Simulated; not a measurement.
# Effective band structure of LaIr₂Si₂

LaIr₂Si₂ in the tetragonal space group P4/nmm; a = 4.208 Å and c = 9.957 Å. Its primitive cell is twice as large as that of a simpler lattice with five atoms a cell, if the elements that take turns on its sites are counted as one. Left: every level that holds over 1.5 % of a small-cell state at that k, drawn alike. Right: the same levels with an area in proportion to that share. Calculated with the LDA+U functional (a plane-wave cutoff of 420 eV and 8 × 8 × 4 k-points). Zero is the Fermi level. Labels are those of the small cell's zone, taken as ideal.

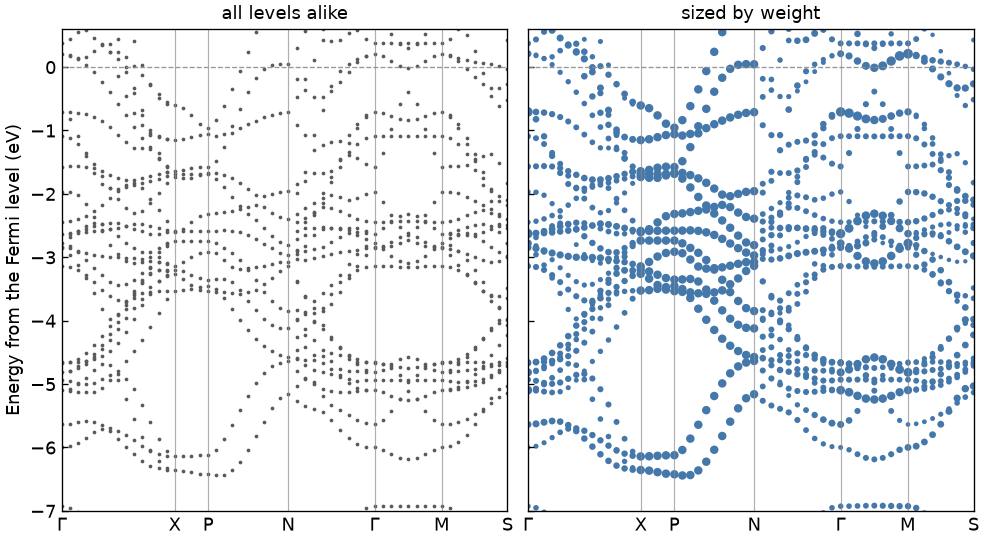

Between −5.0 eV and the Fermi level, 37 % of the weight lies in levels that hold at least 0.8 of a state (levels at one energy counted together), and 27 % in levels under half. Some bands run through, others break up into pieces. Deeper bands aren't counted, and may be mixed less or more.

## Exercises

1. Why are some of the bands faint?

## Answers

1. The true cell is two times as large, so two wave vectors of the small cell fold onto one, and the order mixes their states. A state's shares over them add up to one. A state that is faint here has its weight at the others. Shares near one half mark states that the order mixes from the two.

At this cell the functional itself gives a pressure of −5 GPa. The run has no spin–orbit coupling, which matters for Ir.

Cost of the run (SCF, states at listed k-points, bands and DOS, LDA+U, LaSi2Ir2, 10 atoms, k-mesh 8×8×4, cutoff 420 eV, dense mesh 12×12×6): 50 s of wall time on 4 threads of Intel Xeon Platinum 8488C (Sapphire Rapids), shared host.
